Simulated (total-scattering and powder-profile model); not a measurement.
# How small crystallites broaden the lines of TiCr₂Se₄

TiCr₂Se₄ in the monoclinic space group C2/m, with a = 13.478 Å, b = 3.643 Å, c = 6.523 Å and β = 118.3° (computed by DFT). The lines were simulated for neutrons of 2.41 Å with everything equal but the crystallites: large ones, ones of 50 nm and 8 nm, and ones with a microstrain of 0.4 %. The left panel shows the shape that the simulation gives one line, without its neighbours; the right one shows the widths of all lines.

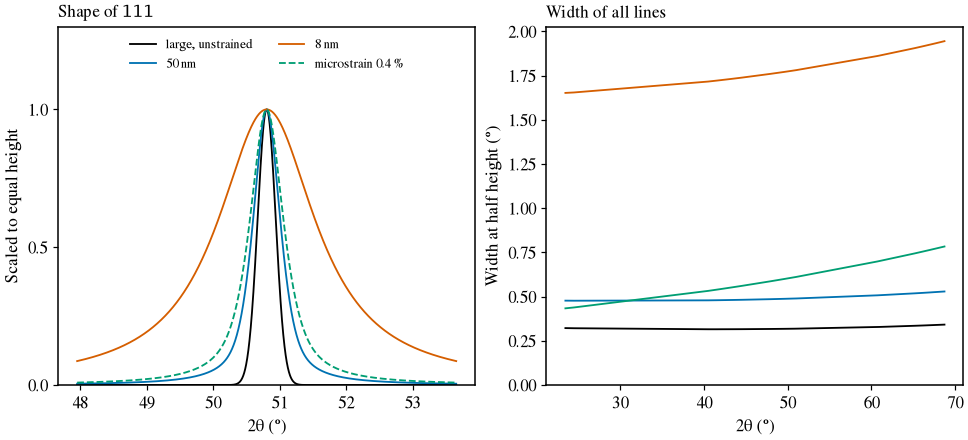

(111) at 50.8° is 0.319° wide for large, unstrained crystallites, which is the instrument's share, and 1.780° for crystallites of 8 nm. Scherrer's formula D = 0.9λ/(β cos θ), with the difference of 1.461° as β, gives 9.4 nm against the 8 nm put in; the two widths don't simply add, since the instrument's part is Gaussian and that of the size Lorentzian. Microstrain, a spread of the lattice constants, broadens lines by 4ε tan θ and so acts most at high angles (0.434° to 0.783° wide over this range at 0.4 %), while the size broadens them by 1/cos θ, nearly evenly at low angles. That difference tells the two apart. Whether TiCr₂Se₄ takes this structure at room conditions isn't tested here.

Measured cost of a run of the study that this comes from (pymatgen, X-ray powder pattern, TiCr2Se4): 1.1 s on 1 thread of AMD EPYC 9R45 (Zen 5), shared host.
